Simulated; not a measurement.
# Straining GeSb2Te4 (R3m): density functionals against G0W0

Aim: how the gap of GeSb2Te4 (R3m) follows strain, by a semilocal functional, a hybrid and G0W0.

Method: a semilocal functional, HSE06 and G0W0, plane waves, PAW.

**1. The starting structure**

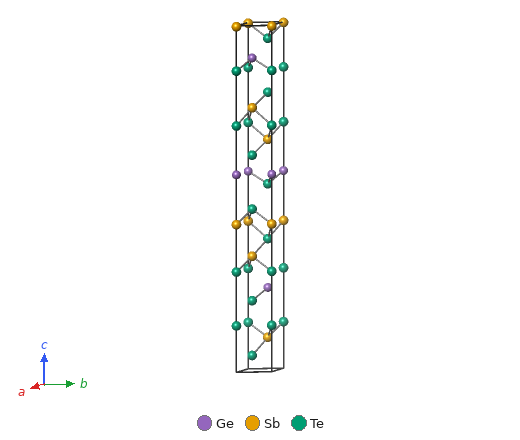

The cell as given, slightly off an axis (germanium purple, antimony orange, tellurium teal). This picture shows the conventional cell, with its axes. Bonds to atoms that aren't drawn are left out. Some periodic images of atoms are drawn too.

The start is the Materials Project's (PBE, PBE+U or r2SCAN) relaxed structure. Spin-orbit coupling is left out unless a step names it.

**2. Unstrained: relaxing the ions**

Gaps follow bond lengths, so the structure is brought to rest first.

This step: DFT, PBE, plane waves, PAW; PAW set soft_1.

input.yaml reads:

```yaml
crystal:
  lattice:
    - [2.1547300807, 1.2440339921, 13.8970814052]
    - [-2.1547300807, 1.2440339921, 13.8970814052]
    - [0.0, -2.4880679842, 13.8970814052]
  atoms:
    - { symbol: Ge, position: [0.570457, 0.570457, 0.570457] }
    - { symbol: Sb, position: [0.426528, 0.426528, 0.426528] }
    - { symbol: Sb, position: [0.997988, 0.997988, 0.997988] }
    - { symbol: Te, position: [0.86977, 0.86977, 0.86977] }
    - { symbol: Te, position: [0.134165, 0.134165, 0.134165] }
    - { symbol: Te, position: [0.71137, 0.71137, 0.71137] }
    - { symbol: Te, position: [0.289721, 0.289721, 0.289721] }
kpoints:
  mp_grid: { grid: [6, 6, 6] }
hamiltonian:
  xc: pbe
  pseudopotentials: { kind: paw, paw: { folder: soft_1 } }
scf:
  occupations: { method: fermi_dirac, width: 0.02 }
relax:
  f_tol: 0.01
output:
  write_density: true
  write_potential: true
  elf: true
  volumetric_format: npy
```

On the command line:

```bash
dft run input.yaml --threads 2 --pin off --max-ram 92160MiB --backend cuda --events-out ev --progress --plain --runs-dir out --devices 1 --max-vram 13GiB
```

Numbers of over 12 decimals in the logs are rounded to 6 here.

What it wrote:

```text
basis.fft_grid_basis auto: the FFT boxes are laid along the combinations [[1, -1, 0], [0, 1, 0], [0, -1, 1]] of the cell's own vectors, 4.309, 14.118 and 4.309 Å long. The dense box has 30×96×30 points. Along the cell's own vectors, as sized, it would have 96×96×96, 10.24 times as many. Of the 6 symmetry operations that the crystal satisfies within crystal.symmetry.tolerance (time reversal apart; of a slab, those tha [...]
GPUs: using 1 of 1 available (devices: 1).
Engine: dft, x86_64-unknown-linux-gnu
Pseudopotentials: kind: paw
Pseudopotential: Ge, paw, valence charge 14, recommended cutoff 420 eV (normal), soft_1/Ge.paw
Pseudopotential: Sb, paw, valence charge 15, recommended cutoff 420 eV (normal), soft_1/Sb.paw
Pseudopotential: Te, paw, valence charge 16, recommended cutoff 420 eV (normal), soft_1/Te.paw
Functional definition: PBE
  parameter kappa = 0.804
  parameter beta = 0.066725
  exchange = pbe_x(kappa = kappa, mu = beta*pi^2/3)
  correlation = pbe_c(beta = beta)
device memory: the entry about to start is reckoned to put 3.2 GiB on a device that reports 42.0 GiB free (of which the cap on the GPU budget leaves the run 13.0 GiB)
GPU FFT provider: cuFFT
GPU libraries: cuBLAS 13.8.2, cuFFT 12.4.0, cuSOLVER 12.3.4
Crystal: 7 atoms, lattice volume = 223.512 Å³
Basis set: ecut = 420 eV, 4337 PW (Γ), FFT grids on a1−a2, a2, −a2+a3, exchange–correlation on 60×192×60 points (8 copies of the dense FFT grid, shifted against one another)
Bands: 65, of which v1, the nominal top of the filled ones, is band 54 counted from 1 (53 counted from 0)
Symmetry: 6 space group operations
Space group: R3m (ITA 160), of the structure as read, at distance tolerance 6.1e-5 Å
k-points: 32 of 216 (time reversal used)
Non-local potential: Ge, projectors of the file, l = 0: 2, l = 1: 2, l = 2: 3, l = 3: 1
Non-local potential: Sb, projectors of the file, l = 0: 2, l = 1: 2, l = 2: 2, l = 3: 1
Non-local potential: Te, projectors of the file, l = 0: 2, l = 1: 2, l = 2: 2, l = 3: 1
PAW form: soft (Blöchl's): semilocal exchange-correlation on the pseudo side does not see the compensation charge
PAW one-centre angular grid: Ge, 590 points (default); XC on 64 Gauss nodes
PAW one-centre angular grid: Sb, 590 points (default); XC on 64 Gauss nodes
PAW one-centre angular grid: Te, 590 points (default); XC on 64 Gauss nodes
Initial density: superposition of atomic densities (chi_scale 0.1, normalization cell, long waves kept (reshape's long-wave potential 0.10 eV rms))
Initial wavefunctions: pseudopotential atomic-orbital guess
GPU buffer pool allocated for 86400 grid points (all kernels)
GPU transforms: local potential and band sums: pruned to the plane-wave sphere, on 30×96×30
Functional: x = pbe(κ = 0.804, μ = 0.219515), c = pbe(β = 0.066725)
[...]
relax step   2: F+E_penalty+E_count = -45185.11460631 eV  Δ(F+E_penalty+E_count) = -6.555e-4 eV  max|allowed force component| = 9.360e-2 eV/Å  Δτ_max = 0.0350 Å  (7 SCF iters, dr2 threshold 5.40e-7 eV, accepted)
[...]
relax step   4: F+E_penalty+E_count = -45185.11634418 eV  Δ(F+E_penalty+E_count) = -6.334e-5 eV  max|allowed force component| = 8.839e-3 eV/Å  Δτ_max = 0.0035 Å  (5 SCF iters, accepted)
device memory: the entry about to start is reckoned to put 3.7 GiB (of the 3.9 GiB reckoned in all, the device holds 0.2 GiB already) on a device that reports 39.9 GiB free (of which the cap on the GPU budget leaves the run 12.9 GiB)
NSCF: frozen V_eff on 32 k-points
[...]
SCF converged after 5 iterations
Free energy (F): -45185.116344 eV
Harris-Foulkes:  -45185.116344 eV  (|F-HF|=5.32e-8)
Internal energy: -45185.116341 eV  (E = F + TS)
E sigma→0 (E₀):  -45185.116343 eV
Entropy (-TS):   -0.000003 eV (-0.000 meV/atom)
Fermi energy:    8.989986 eV
--- Per-component energies (eV) ---
  E_band       = -1567.868961
  E_kinetic    = 1099.203339
  E_local      = -12164.597025  (includes V_loc(G=0)·N_el)
  E_nonlocal   = 1250.676009
  E_hartree    = 5732.452692
  E_xc         = -759.050364
  E_vxc        = -653.220305  (∫ρ·V_xc dr)
  E_paw        = -29771.372313  (= ΣΔE_a)
  E_vpaw       = -2564.841643  (= ΣTr[D̂ρ^β])
  E_aug_tail   = 0.000647  (compensation charges beyond the density's cutoff)
  E_ewald      = -10572.429325
  E_smearing   = -0.000003  (= −TS)
  E_closure    = 0.000000  (closes the sum)
  Σ components = -45185.116344   (vs F -45185.116344, Δ=0.00e0)
--- Forces (eV/Å), atoms counted from 1 ---
  atom   1  Ge     0.00000000     0.00000000     0.00883565
  atom   2  Sb     0.00000000     0.00000000     0.00017073
  atom   3  Sb    -0.00000000     0.00000000     0.00044923
  atom   4  Te     0.00000000    -0.00000000    -0.00094953
  atom   5  Te     0.00000000     0.00000000    -0.00025770
  atom   6  Te     0.00000000    -0.00000000    -0.00025198
  atom   7  Te     0.00000000    -0.00000000    -0.00801676
  max |Σ_I F_I| component: 2.04e-5 eV/Å
--- Band table (eV; the first three rows and the last of 32) ---
  k-point 0: bands = [... 50 lower, 7.5248, 7.5248, 7.8407, 8.7167, 9.2876, 9.3081, 9.3081, 10.1094, ... 7 higher]
  k-point 1: bands = [... 50 lower, 7.4230, 7.6630, 8.2432, 8.6342, 9.4782, 9.5475, 9.8412, 10.6009, ... 7 higher]
  k-point 2: bands = [... 50 lower, 6.7725, 7.3919, 7.5988, 7.9110, 9.7989, 9.9583, 10.5183, 10.7285, ... 7 higher]
  k-point 31: bands = [... 50 lower, 7.6216, 7.6216, 7.6473, 8.7716, 9.2023, 9.2023, 9.2510, 10.2423, ... 7 higher]
--- Relaxed structure (4 steps of the walk, 4 accepted, 0 SCFs on fresh bases) ---
  F+E_penalty+E_count = -45185.11634418 eV   max|allowed force component| = 8.839e-3 eV/Å
  atoms:
    - { symbol: Ge, position: [0.570658, 0.570658, 0.570658] }
    - { symbol: Sb, position: [0.426730, 0.426730, 0.426730] }
    - { symbol: Sb, position: [0.997463, 0.997463, 0.997463] }
    - { symbol: Te, position: [0.870399, 0.870399, 0.870399] }
    - { symbol: Te, position: [0.134247, 0.134247, 0.134247] }
    - { symbol: Te, position: [0.711264, 0.711264, 0.711264] }
    - { symbol: Te, position: [0.289239, 0.289239, 0.289239] }
```

The job ended after 20 s (1 × NVIDIA H100 80GB HBM3 (shared by 6 runs) with 2 threads of AMD EPYC 7R13 (Zen 3), shared host; peak memory 1.2 GiB; 29 s of CPU time).

Relaxation path:

| step | energy less that of the first step (eV) | largest force component (eV/Å) |
| --- | --- | --- |
| 1 | 0.0000 | 0.0929 |
| 2 | -0.0007 | 0.0936 |
| 3 | -0.0023 | 0.0170 |
| 4 | -0.0024 | 0.0088 |

The run keeps the 6 symmetry operations that it works with, so distortions that break them were not tested.

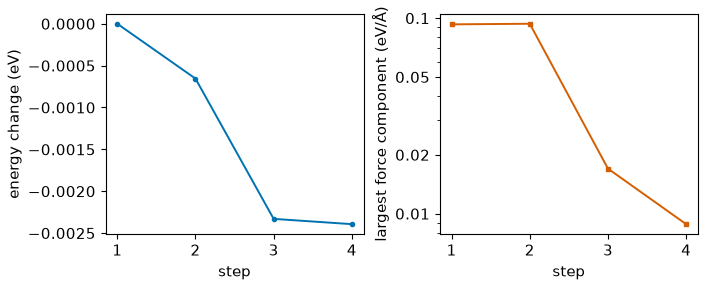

Energy and largest force along the relaxation.

The atoms that moved most (Å):

| atom | dx | dy | dz | length |
| --- | --- | --- | --- | --- |
| Te4 | 0.000 | 0.000 | 0.026 | 0.026 |
| Sb3 | 0.000 | 0.000 | -0.022 | 0.022 |
| Te7 | 0.000 | 0.000 | -0.020 | 0.020 |
| Sb2 | 0.000 | 0.000 | 0.008 | 0.008 |
| Ge1 | 0.000 | 0.000 | 0.008 | 0.008 |

The relaxed structure:

```cif
data_structure
_symmetry_space_group_name_H-M 'P 1'
_symmetry_Int_Tables_number 1
_cell_length_a 14.1181
_cell_length_b 14.1181
_cell_length_c 14.1181
_cell_angle_alpha 17.558
_cell_angle_beta 17.558
_cell_angle_gamma 17.558
_cell_volume 223.51
loop_
_atom_site_label
_atom_site_type_symbol
_atom_site_fract_x
_atom_site_fract_y
_atom_site_fract_z
_atom_site_occupancy
Ge1 Ge 0.57066 0.57066 0.57066 1
Sb2 Sb 0.42673 0.42673 0.42673 1
Sb3 Sb 0.99746 0.99746 0.99746 1
Te4 Te 0.87040 0.87040 0.87040 1
Te5 Te 0.13425 0.13425 0.13425 1
Te6 Te 0.71126 0.71126 0.71126 1
Te7 Te 0.28924 0.28924 0.28924 1
```

**3. Unstrained: PBE**

input.yaml reads:

```yaml
crystal:
  lattice:
    - [2.1547300807, 1.2440339921, 13.8970814052]
    - [-2.1547300807, 1.2440339921, 13.8970814052]
    - [0.0, -2.4880679842, 13.8970814052]
  atoms:
    - { symbol: Ge, position: [0.5706578119, 0.5706578119, 0.5706578119] }
    - { symbol: Sb, position: [0.4267295245, 0.4267295245, 0.4267295245] }
    - { symbol: Sb, position: [0.9974625179, 0.9974625179, 0.9974625179] }
    - { symbol: Te, position: [0.8703990203, 0.8703990203, 0.8703990203] }
    - { symbol: Te, position: [0.134247346, 0.134247346, 0.134247346] }
    - { symbol: Te, position: [0.7112635211, 0.7112635211, 0.7112635211] }
    - { symbol: Te, position: [0.2892392584, 0.2892392584, 0.2892392584] }
kpoints:
  mp_grid: { grid: [6, 6, 6] }
  band_path:
    path:
      - [0.0, 0.0, 0.0]
      - [0.5, 0.5, 0.5]
      - [0.82799106, 0.17200894, 0.5]
      - [0.5, -0.17200894, 0.17200894]
      - [0.5, 0.0, 0.0]
      - [0.33600447, -0.33600447, 0.0]
      - [0.66399553, 0.0, 0.33600447]
      - [0.5, 0.0, 0.5]
      - [0.1, 0.0, 0.0]
      - [0.532799106, 0.467200894, 0.5]
      - [0.033600447, -0.033600447, 0.0]
    npoints: 1
hamiltonian:
  xc: pbe
  pseudopotentials: { kind: paw, paw: { folder: soft_1 } }
scf:
  occupations: { method: fermi_dirac, width: 0.02 }
  n_extra_bands: 6
output:
  eigenvalues: true
  forces: true
  stress: true
  write_density: true
  write_potential: true
  elf: true
  volumetric_format: npy
```

What it wrote:

```text
[...]
GPUs: using 1 of 1 available (devices: 1).
[...]
GPU FFT provider: cuFFT
GPU libraries: cuBLAS 13.8.2, cuFFT 12.4.0, cuSOLVER 12.3.4
Crystal: 7 atoms, lattice volume = 223.512 Å³
Basis set: ecut = 420 eV, 4337 PW (Γ), FFT grids on a1−a2, a2, −a2+a3, exchange–correlation on 60×192×60 points (8 copies of the dense FFT grid, shifted against one another)
Bands: 60, of which v1, the nominal top of the filled ones, is band 54 counted from 1 (53 counted from 0)
Symmetry: 6 space group operations
[...]
k-points: 32 of 216 (time reversal used)
[...]
GPU buffer pool allocated for 86400 grid points (all kernels)
[...]
SCF iter   1: F=—  HF=-45185.303910 eV  |F-HF|=—  |Δ(HF+E_count)|=         —  Δρ=1.51e-2  dr2=1.86e0  ethr=3.10e-3  ⟨swp⟩=6.6  Hψ=7478  notcnv=0
[...]
SCF iter  10: F=-45185.116344 eV  HF=-45185.116344 eV  |F-HF|=4.49e-8  |Δ(HF+E_count)|=   2.41e-7  Δρ=3.15e-6  dr2=2.97e-8  ethr=9.26e-11  ⟨swp⟩=15.9  Hψ=18272  notcnv=0
SCF 1 converged in 10 iterations: F = -45185.116344 eV  dr2 = 2.97e-8
[...]
NSCF: frozen V_eff on 11 k-points
SCF converged after 10 iterations
Free energy (F): -45185.116344 eV
[...]
Internal energy: -45185.116341 eV  (E = F + TS)
E sigma→0 (E₀):  -45185.116343 eV
Entropy (-TS):   -0.000003 eV (-0.000 meV/atom)
Fermi energy:    8.989964 eV
[...]
--- Forces (eV/Å), atoms counted from 1 ---
  atom   1  Ge     0.00000000     0.00000000     0.00883046
  atom   2  Sb     0.00000000     0.00000000     0.00023828
  atom   3  Sb     0.00000000     0.00000000     0.00050354
  atom   4  Te     0.00000000    -0.00000000    -0.00088679
  atom   5  Te     0.00000000     0.00000000    -0.00032289
  atom   6  Te     0.00000000    -0.00000000    -0.00032366
  atom   7  Te     0.00000000    -0.00000000    -0.00803545
  max |Σ_I F_I| component: 3.49e-6 eV/Å
--- Stress (GPa, compression-positive) ---
        0.028554       0.000000      -0.000000
        0.000000       0.028554      -0.000000
       -0.000000      -0.000000       0.350173
  P = ⅓ Tr σ = 0.1358 GPa (1.358 kbar)
--- Band table (eV; the first three rows and the last of 32) ---
  k-point 0: bands = [... 50 lower, 7.5247, 7.5247, 7.8407, 8.7167, 9.2876, 9.3081, 9.3081, 10.1094, ... 2 higher]
  k-point 1: bands = [... 50 lower, 7.4230, 7.6630, 8.2432, 8.6342, 9.4782, 9.5475, 9.8411, 10.6009, ... 2 higher]
  k-point 2: bands = [... 50 lower, 6.7724, 7.3918, 7.5988, 7.9110, 9.7988, 9.9583, 10.5183, 10.7285, ... 2 higher]
  k-point 31: bands = [... 50 lower, 7.6216, 7.6216, 7.6473, 8.7715, 9.2023, 9.2023, 9.2510, 10.2423, ... 2 higher]
```

Run time: 17 s. Hardware: 1 × NVIDIA H100 80GB HBM3 (shared by 6 runs) with 2 threads; peak memory 1.1 GiB.

Reading the cycles: dr2 is the Hartree energy of the density residual (eV), the measure of convergence; HF is the Harris–Foulkes estimate of the energy, which meets the free energy F at convergence.

This step gave:

* pressure: 0.1358 GPa
* gap: 0.2888 eV
* valence top at: k = (0.034, -0.034, 0.000)
* conduction bottom at: k = (0.533, 0.467, 0.500)
* least direct gap: 0.3137 eV

The gap is indirect, with the least direct gap 0.02 eV higher.

**4. Unstrained: G0W0**

Now the one-shot GW correction: screening in the RPA, then the self-energy of the levels asked for. This step takes PAW set soft_1 files.

This step: G0W0 on PBE, plane waves, PAW; PAW set soft_1.

input.yaml, the sections that differ from step 3:

```yaml
kpoints:
  mp_grid: { grid: [4, 4, 4] }
scf:
  occupations: { method: fixed }
gw:
  n_empty_bands: 840
  ecut_chi: 140
  qp_bands: [v2, c2]
  qp_kpoints: band_edges
  screening: { model: contour_deformation }
# crystal, hamiltonian: as in step 3
# output: removed
```

What it wrote:

```text
GPUs: using 1 of 1 available (devices: 1).
[...]
GPU FFT provider: cuFFT
GPU libraries: cuBLAS 13.8.2, cuFFT 12.4.0, cuSOLVER 12.3.4
Crystal: 7 atoms, lattice volume = 223.512 Å³
Basis set: ecut = 420 eV, 4337 PW (Γ)
Bands: 65, of which v1, the nominal top of the filled ones, is band 54 counted from 1 (53 counted from 0)
Symmetry: 6 space group operations
[...]
k-points: 13 of 64 (time reversal used)
[...]
GPU buffer pool allocated for 884736 grid points (all kernels)
[...]
SCF iter   1: F=—  HF=-45185.356598 eV  |F-HF|=—  |Δ(HF+E_count)|=         —  Δρ=1.50e-2  dr2=1.88e0  ethr=3.10e-3  ⟨swp⟩=5.0  Hψ=2752  notcnv=0  defer=109
[...]
SCF iter  10: F=-45185.164090 eV  HF=-45185.164090 eV  |F-HF|=9.99e-8  |Δ(HF+E_count)|=   8.30e-7  Δρ=5.15e-6  dr2=6.94e-8  ethr=9.26e-11  ⟨swp⟩=14.5  Hψ=4154  notcnv=0
SCF 1 converged in 10 iterations: F = -45185.164090 eV  dr2 = 6.94e-8
[...]
G₀W₀ screening: q 1/13
[... further progress lines ...]
[...]
SCF converged after 10 iterations
Free energy (F): -45185.164090 eV
[...]
Internal energy: -45185.164090 eV  (E = F + TS)
E sigma→0 (E₀):  -45185.164090 eV
Fermi energy:    8.777030 eV
[...]
--- Band table (eV; the first three rows and the last of 13) ---
  k-point 0: bands = [... 50 lower, 7.5229, 7.5229, 7.8466, 8.7165, 9.2889, 9.3034, 9.3034, 10.1085, ... 7 higher]
  k-point 1: bands = [... 50 lower, 7.1402, 7.5287, 8.0060, 8.2451, 9.7361, 9.8028, 10.1647, 10.7064, ... 7 higher]
  k-point 2: bands = [... 50 lower, 7.0925, 7.2553, 7.4810, 7.7841, 9.5447, 9.7475, 10.0056, 10.6762, ... 7 higher]
  k-point 12: bands = [... 50 lower, 7.6224, 7.6224, 7.6499, 8.7770, 9.1979, 9.1979, 9.2469, 10.2419, ... 7 higher]
--- G₀W₀: contour deformation, 8 samples at zero and on the imaginary axis and 1 off it, 64 q-points, 840 empty bands' worth ---
  eigenvalues of the whole cell's RPA ε∞ on this k-mesh (on a slab, of 1 + 4πα/V) = 40.8197, 40.8197, 41.6280; static W/v taken at q = 0 is 0.027198
  bands read: the sum over 894 bands ends inside a degenerate multiplet in 1 slot, whose members it reads at an even weight; the widest, k=7: bands 894 to 895 (counted from 1) at 1/2 each
  gw.qp_kpoints: band_edges: 11 of 13 stored k-points solved, in 1 pass; an edge of the gap read off the rows below is read off those points alone
    valence top: of the k-points left out ik 4 came nearest to being solved in a further pass, in band 54 (counted from 1, as in the quasiparticle table): it holds the edge there only if its correction is more favourable than any solved in that band by at least 0.709 eV; those differ by 0.135 eV
    conduction bottom: of the k-points left out ik 4 came nearest to being solved in a further pass, in band 55 (counted from 1, as in the quasiparticle table): it holds the edge there only if its correction is more favourable than any solved in that band by at least 0.736 eV; those differ by 0.057 eV
    ik  band        ε_KS         Σx   Σc(E_QP)       V_xc       Z   E_QP_lin       E_QP  E_QP is
     0    53      7.8466   -14.2680     0.0058   -14.0161  0.7447     7.5989     7.6007  root
     0    54      8.7165   -13.0946    -0.6083   -13.4486  0.7414     8.4596     8.4623  root
     0    55      9.2889   -11.3140    -2.5510   -13.6604  0.7357     9.0852     9.0843  root
     0    56      9.3034   -10.1343    -3.0662   -13.0377  0.7335     9.1415     9.1406  root
     1    53      8.0060   -14.1774     0.3314   -13.5235  0.7267     7.6781     7.6835  root
     1    54      8.2451   -13.7406     0.2185   -13.2136  0.7230     7.9317     7.9367  root
     1    55      9.7361   -10.6873    -3.1472   -13.6819  0.7269     9.5840     9.5835  root
     1    56      9.8028   -10.4113    -3.2024   -13.4650  0.7284     9.6551     9.6542  root
[...]
12    53      7.6499   -14.6909     0.3835   -14.0226  0.7296     7.3606     7.3650  root
    12    54      8.7770   -12.6586    -0.8856   -13.3276  0.7450     8.5591     8.5604  root
    12    55      9.1979    -9.9809    -3.0164   -12.8350  0.7382     9.0365     9.0357  root
    12    56      9.1979    -9.9809    -3.0164   -12.8350  0.7382     9.0365     9.0357  root
```

Run time: 4.5 min. Hardware: 1 × NVIDIA H100 80GB HBM3 (shared by 6 runs) with 2 threads; peak memory 3.7 GiB.

This step gave:

```
bands summed                                 : 894
RPA ε∞ on this mesh (eigenvalues)            : 40.82, 40.82, 41.63
plane waves in the screening matrix          : 801
q-points in the mesh                         : 64
G0W0 gap on the mesh                         : 0.4503 eV
k of the valence top                         : -0.5, -0.5, -0.5
k of the conduction bottom                   : 0, -0.5, -0.5
starting gap on the mesh                     : 0.3862 eV
Z at the valence top                         : 0.7450
Z at the conduction bottom                   : 0.7536
least direct G0W0 gap on the computed points : 0.4753 eV
```

The gap on the mesh goes from 0.39 eV to 0.45 eV, a correction of +0.06 eV. Between the two edge states, bare exchange in place of the xc potential would open the gap by 2.04 eV, and correlation takes back 1.98 eV. The start differs from the 0.29 eV found before because this mesh misses an edge.

(Continued in part 2 of 5.)

[Paths, hosts, dates, memory and timing lines, banners, echoed tables and standing remarks are left out of the program output.]

[Logs are printed without paths, hosts, clocks, repeated set-up lines and the standing remarks that a program may print on its own settings, such as how far it seeks lower states.]

[Runs of the session that timed out or met a known fault of the program may be left out.]

[Cells called generated may have been cut or substituted from an entry of the Crystallography Open Database or the Materials Project.]

[Hosts, paths, dates, database ids (printed as entryN), source tags and the programs' standing remarks are cut or masked in the printed files.]
